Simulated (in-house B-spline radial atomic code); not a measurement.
# Po⁴⁰⁺: excited configurations

Wanted: excitation energies of Po⁴⁰⁺ as differences of total energies (ΔSCF).

The numbers are computed with in-house B-spline radial atomic code version 1 (Dirac-Hartree-Fock, average of configuration, Fermi nucleus, basis-set limit), except any that are marked as measured or tabulated.

**1. The atom as given**

- element: polonium (Z = 84)
- charge: +40
- electrons: 44
- configuration: [Kr] 4d8
- Hamiltonian: Dirac-Coulomb
- nucleus: Fermi, rms radius 5.563 fm

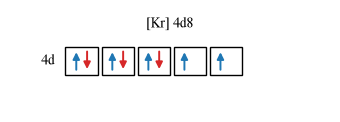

The shells outside the core, filled by Hund's rule for the drawing.

The boxes draw the filling by Hund's rule, which heavy ions in jj coupling don't follow; these runs average over all states of the configuration.

Settings, as recorded:

```ini
Z = 84
electrons = 44.0
configuration = [Kr] 4d8
hamiltonian = dirac
method = hf
spin_polarised = False
nucleus = fermi
rms_radius = 5.5628
mass_number = 209
atomic_mass = 208.982430361
speed_of_light = 137.035999084
```

This reference run was done before. Its total energy is -21260.759567 hartree, and its levels are (the highest eight at most):

| orbital | occupation | energy (eV) | <r> (bohr) |
| --- | --- | --- | --- |
| 3p3/2 | 4 | -5061.15 | 0.1733 |
| 3d3/2 | 4 | -4567.34 | 0.1505 |
| 3d5/2 | 6 | -4448.34 | 0.1553 |
| 4s1/2 | 2 | -2557.56 | 0.3452 |
| 4p1/2 | 2 | -2417.64 | 0.3423 |
| 4p3/2 | 4 | -2245.51 | 0.3669 |
| 4d3/2 | 3.2 | -2026.09 | 0.3571 |
| 4d5/2 | 4.8 | -1991.03 | 0.3643 |

**2. Run with [Ar] 3d9 4s2 4p6 4d8 5g1**

Changes to the settings of step 1:

```diff
@@ -2,3 +2,3 @@
 electrons = 44.0
-configuration = [Kr] 4d8
+configuration = [Ar] 3d9 4s2 4p6 4d8 5g1
 hamiltonian = dirac
```

Main fields of the result record, rounded:

```text
{
  "status": "converged",
  "iterations": 8,
  "energy [hartree]": {"total": -21130.8494993, "kinetic": 24974.9004091, "nuclear": -50682.6235653, "coulomb": 4893.51071619, "exact_exchange": -316.637059356},
  "breit [hartree]": {"gaunt": 29.57793, "retardation": -3.106321, "frequency_dependence": -0.6408734},
  "qed [hartree]": {"self_energy": 23.14949, "uehling": -5.068656, "wichmann_kroll": 0.2410155},
  "total_with_corrections [hartree]": -21086.6627355,
  "orbitals [hartree, bohr; first row names the columns]": [
    ["name", "occ", "eps", "<r>"],
    ["1s1/2", 2.0, -3513.3738, 0.015539],
    ["2s1/2", 2.0, -696.02521, 0.064614],
    ["2p1/2", 2.0, -670.62088, 0.052959],
    ["2p3/2", 4.0, -580.19012, 0.062066],
    ["3s1/2", 2.0, -221.14604, 0.16604],
    ["3p1/2", 2.0, -209.8795, 0.15675],
    ["3p3/2", 4.0, -188.76291, 0.17243],
    ["3d3/2", 3.6, -171.14163, 0.14898],
    ["3d5/2", 5.4, -166.70897, 0.15367],
    ["4s1/2", 2.0, -95.26384, 0.34251],
    ["4p1/2", 2.0, -90.151109, 0.3392],
    ["4p3/2", 4.0, -83.687534, 0.36359],
    ["4d3/2", 3.2, -75.699352, 0.35347],
    ["4d5/2", 4.8, -74.374071, 0.36065],
    ["5g7/2", 0.44444, -34.94219, 0.61951],
    ["5g9/2", 0.55556, -34.904029, 0.62097]
  ],
  "sum_r [bohr^k]": {"-1": 603.4356, "1": 9.516261, "2": 3.253836},
  "energy_minus_base [hartree]": 129.910068,
  "energy_minus_base_with_corrections [hartree]": 129.729618
}
```

Wall time 0.77 s (1 thread, shared host).

energy_minus_base is the energy less that of the reference run.

**3. [Ar] 3d10 4s2 4p5 4d8 8s1**

Changes to the settings of step 2:

```diff
@@ -2,3 +2,3 @@
 electrons = 44.0
-configuration = [Ar] 3d9 4s2 4p6 4d8 5g1
+configuration = [Ar] 3d10 4s2 4p5 4d8 8s1
 hamiltonian = dirac
```

Results of the run:

```text
{
  "status": "converged",
  "iterations": 8,
  "energy [hartree]": {"total": -21192.9508715, "kinetic": 25029.0096157, "nuclear": -50827.5400479, "coulomb": 4926.5474746, "exact_exchange": -320.967913885},
  "breit [hartree]": {"gaunt": 29.67378, "retardation": -3.113486, "frequency_dependence": -0.6356001},
  "qed [hartree]": {"self_energy": 23.13409, "uehling": -5.06712, "wichmann_kroll": 0.2409254},
  "total_with_corrections [hartree]": -21148.6841691,
  "orbitals [hartree, bohr; first row names the columns]": [
    ["name", "occ", "eps", "<r>"],
    ["1s1/2", 2.0, -3511.5133, 0.015539],
    ["2s1/2", 2.0, -694.05894, 0.064636],
    ["2p1/2", 2.0, -668.62918, 0.052982],
    ["2p3/2", 4.0, -578.22869, 0.062105],
    ["3s1/2", 2.0, -220.37391, 0.16655],
    ["3p1/2", 2.0, -209.03421, 0.15746],
    ["3p3/2", 4.0, -188.08952, 0.17332],
    ["3d3/2", 4.0, -170.02016, 0.15033],
    ["3d5/2", 6.0, -165.63673, 0.1551],
    ["4s1/2", 2.0, -95.474303, 0.34395],
    ["4p1/2", 1.6667, -90.506426, 0.34066],
    ["4p3/2", 3.3333, -84.126382, 0.36499],
    ["4d3/2", 3.2, -76.031658, 0.35501],
    ["4d5/2", 4.8, -74.728489, 0.36207],
    ["8s1/2", 1.0, -16.766298, 1.8383]
  ],
  "sum_r [bohr^k]": {"-1": 605.1608, "1": 10.57252, "2": 6.502358},
  "energy_minus_base [hartree]": 67.8086958,
  "energy_minus_base_with_corrections [hartree]": 67.7081845
}
```

Wall time 0.66 s (1 thread, shared host).

**4. Run with [Ar] 3d9 4s2 4p6 4d8 4f1**

Changes to the settings of step 3:

```diff
@@ -2,3 +2,3 @@
 electrons = 44.0
-configuration = [Ar] 3d10 4s2 4p5 4d8 8s1
+configuration = [Ar] 3d9 4s2 4p6 4d8 4f1
 hamiltonian = dirac
```

Results of the run:

```text
{
  "status": "converged",
  "iterations": 8,
  "energy [hartree]": {"total": -21160.3115053, "kinetic": 25003.1138025, "nuclear": -50785.8282257, "coulomb": 4940.51195937, "exact_exchange": -318.109041438},
  "breit [hartree]": {"gaunt": 29.58822, "retardation": -3.109267, "frequency_dependence": -0.6403731},
  "qed [hartree]": {"self_energy": 23.1454, "uehling": -5.068036, "wichmann_kroll": 0.240986},
  "total_with_corrections [hartree]": -21116.1204653,
  "orbitals [hartree, bohr; first row names the columns]": [
    ["name", "occ", "eps", "<r>"],
    ["1s1/2", 2.0, -3512.1243, 0.015539],
    ["2s1/2", 2.0, -694.71781, 0.064612],
    ["2p1/2", 2.0, -669.3255, 0.052957],
    ["2p3/2", 4.0, -578.88517, 0.062064],
    ["3s1/2", 2.0, -219.8936, 0.16614],
    ["3p1/2", 2.0, -208.62039, 0.15685],
    ["3p3/2", 4.0, -187.535, 0.17259],
    ["3d3/2", 3.6, -169.88608, 0.14913],
    ["3d5/2", 5.4, -165.45937, 0.15384],
    ["4s1/2", 2.0, -94.502099, 0.34372],
    ["4p1/2", 2.0, -89.387563, 0.34054],
    ["4p3/2", 4.0, -82.988456, 0.36514],
    ["4d3/2", 3.2, -74.986698, 0.35534],
    ["4d5/2", 4.8, -73.677933, 0.36258],
    ["4f5/2", 0.42857, -64.660597, 0.33177],
    ["4f7/2", 0.57143, -64.291145, 0.33484]
  ],
  "sum_r [bohr^k]": {"-1": 604.6642, "1": 9.258501, "2": 2.978287},
  "energy_minus_base [hartree]": 100.448062,
  "energy_minus_base_with_corrections [hartree]": 100.271888
}
```

Wall time 0.73 s (1 thread, shared host).

**5. Configuration [Kr] 4d7 4f1**

Changes to the settings of step 4:

```diff
@@ -2,3 +2,3 @@
 electrons = 44.0
-configuration = [Ar] 3d9 4s2 4p6 4d8 4f1
+configuration = [Kr] 4d7 4f1
 hamiltonian = dirac
```

Results of the run:

```text
{
  "status": "converged",
  "iterations": 8,
  "energy [hartree]": {"total": -21250.8913622, "kinetic": 25091.8044877, "nuclear": -51037.1148555, "coulomb": 5018.4335062, "exact_exchange": -324.014500711},
  "breit [hartree]": {"gaunt": 29.74684, "retardation": -3.12575, "frequency_dependence": -0.6399731},
  "qed [hartree]": {"self_energy": 23.13474, "uehling": -5.065853, "wichmann_kroll": 0.2408822},
  "total_with_corrections [hartree]": -21206.5663768,
  "orbitals [hartree, bohr; first row names the columns]": [
    ["name", "occ", "eps", "<r>"],
    ["1s1/2", 2.0, -3509.0641, 0.015539],
    ["2s1/2", 2.0, -691.7551, 0.064637],
    ["2p1/2", 2.0, -666.32439, 0.052979],
    ["2p3/2", 4.0, -575.93199, 0.0621],
    ["3s1/2", 2.0, -218.11679, 0.16663],
    ["3p1/2", 2.0, -206.79385, 0.15739],
    ["3p3/2", 4.0, -185.87059, 0.17323],
    ["3d3/2", 4.0, -167.75064, 0.15047],
    ["3d5/2", 6.0, -163.37066, 0.15526],
    ["4s1/2", 2.0, -93.852663, 0.34543],
    ["4p1/2", 2.0, -88.690685, 0.34249],
    ["4p3/2", 4.0, -82.379248, 0.36723],
    ["4d3/2", 2.8, -74.413167, 0.35732],
    ["4d5/2", 4.2, -73.128576, 0.36453],
    ["4f5/2", 0.42857, -64.026778, 0.33525],
    ["4f7/2", 0.57143, -63.676259, 0.33827]
  ],
  "sum_r [bohr^k]": {"-1": 607.6557, "1": 9.10234, "2": 2.892455},
  "energy_minus_base [hartree]": 9.86820509,
  "energy_minus_base_with_corrections [hartree]": 9.82597679
}
```

It took 0.7 s on 1 thread, shared host.

**6. [Ar] 3d10 4s2 4p5 4d8 7g1**

Changes to the settings of step 5:

```diff
@@ -2,3 +2,3 @@
 electrons = 44.0
-configuration = [Kr] 4d7 4f1
+configuration = [Ar] 3d10 4s2 4p5 4d8 7g1
 hamiltonian = dirac
```

Results of the run:

```text
{
  "status": "converged",
  "iterations": 8,
  "energy [hartree]": {"total": -21193.9089736, "kinetic": 25028.3061371, "nuclear": -50834.7029909, "coulomb": 4933.43703793, "exact_exchange": -320.949157757},
  "breit [hartree]": {"gaunt": 29.66514, "retardation": -3.112358, "frequency_dependence": -0.6357066},
  "qed [hartree]": {"self_energy": 23.12677, "uehling": -5.065555, "wichmann_kroll": 0.2408543},
  "total_with_corrections [hartree]": -21149.6557123,
  "orbitals [hartree, bohr; first row names the columns]": [
    ["name", "occ", "eps", "<r>"],
    ["1s1/2", 2.0, -3511.3949, 0.015539],
    ["2s1/2", 2.0, -693.91395, 0.064636],
    ["2p1/2", 2.0, -668.49177, 0.052981],
    ["2p3/2", 4.0, -578.08759, 0.062104],
    ["3s1/2", 2.0, -220.20235, 0.16655],
    ["3p1/2", 2.0, -208.86798, 0.15745],
    ["3p3/2", 4.0, -187.92066, 0.17331],
    ["3d3/2", 4.0, -169.85627, 0.15032],
    ["3d5/2", 6.0, -165.47191, 0.15509],
    ["4s1/2", 2.0, -95.298331, 0.34401],
    ["4p1/2", 1.6667, -90.334544, 0.34071],
    ["4p3/2", 3.3333, -83.956928, 0.36505],
    ["4d3/2", 3.2, -75.863366, 0.35507],
    ["4d5/2", 4.8, -74.560744, 0.36214],
    ["7g7/2", 0.44444, -17.734584, 1.4825],
    ["7g9/2", 0.55556, -17.716583, 1.4846]
  ],
  "sum_r [bohr^k]": {"-1": 605.2461, "1": 10.21866, "2": 5.240267},
  "energy_minus_base [hartree]": 66.8505937,
  "energy_minus_base_with_corrections [hartree]": 66.7366413
}
```

Wall time 0.84 s (1 thread, shared host).

**7. The excitation energies**

| net move | configuration | energy above the reference (eV) | with Breit, QED, recoil (eV) | largest <r> (bohr) |
| --- | --- | --- | --- | --- |
| 4d → 4f | [Kr] 4d7 4f1 | 268.53 | 267.38 | 0.367 |
| 4p → 7g | [Ar] 3d10 4s2 4p5 4d8 7g1 | 1819.10 | 1816.00 | 1.48 |
| 4p → 8s | [Ar] 3d10 4s2 4p5 4d8 8s1 | 1845.17 | 1842.43 | 1.84 |
| 3d → 4f | [Ar] 3d9 4s2 4p6 4d8 4f1 | 2733.33 | 2728.54 | 0.365 |
| 3d → 5g | [Ar] 3d9 4s2 4p6 4d8 5g1 | 3535.03 | 3530.12 | 0.621 |

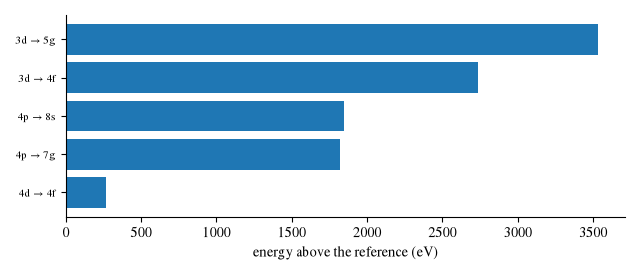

The configurations in order of energy, labelled by the net move of electrons.

Quantum defects of the promoted electron, δ = n − ζ/√(−2ε) with ζ = 41 and ε its orbital energy in hartree:

| promotion | δ |
| --- | --- |
| 4p → 7g | 0.114 |
| 4p → 8s | 0.920 |
| 3d → 5g | 0.094 |

What this shows: The energies run from 268.53 eV (4d → 4f) to 3535.03 eV (3d → 5g). 2 of them lie more than 2 % above the ionisation threshold that Koopmans' theorem gives (1991.03 eV), where such states can decay by emitting an electron. Of those tabulated, the defect is largest for 8s (0.92) and least for 5g (0.09). Two partly filled shells share a symmetry and can mix in the average, which may lower the energy, for: 3d → 4f; 3d → 5g. These are averages over configurations, without correlation, not spectroscopic levels.
